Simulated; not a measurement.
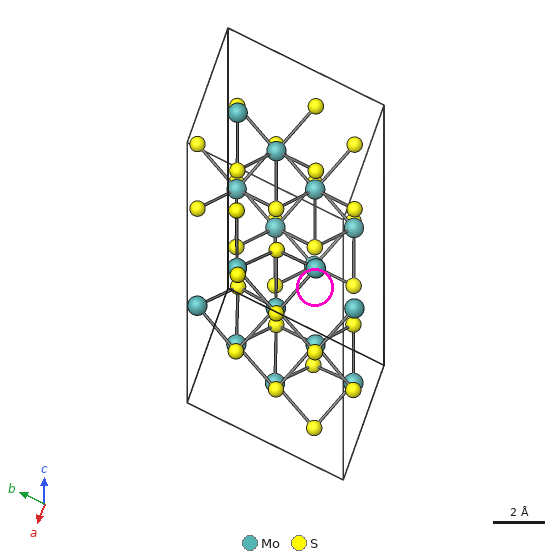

Ball-and-stick representation of a periodic structure, projected from a general direction. Thin lines show the supercell, with boundary atoms drawn in all their periodic places. The host is MoS$_{2}$, in a cell of 42 sites, and the cell carries a charge of -1. A ring marks the defect's site.

Question: What kind of defect was put in?

Answer: A sulfur vacancy. Around the empty site lie three Mo at about 2.4 Å.

Electronic-structure method: DFT PBEsol, scalar-relativistic, plane waves, PAW. Parameters: plane-wave cutoff 420 eV, a 2×2×2 grid in reciprocal space, Gaussian smearing of 0.01 eV, collinear spins.

Question: Is there a net spin in the supercell?

Answer: Yes, a net moment of 1.0 μB per cell in this solution.

The atoms were relaxed in the host's cell with the program, DFT PBEsol, scalar-relativistic, plane waves, PAW.

Cost: the PBEsol relaxation behind this (41 atoms in its input) took 4.1 min on 4 threads of Intel Xeon at 2.7 GHz, with a peak memory of 5.1 GiB. The machine was shared, so the time is rough. The program was a development build.
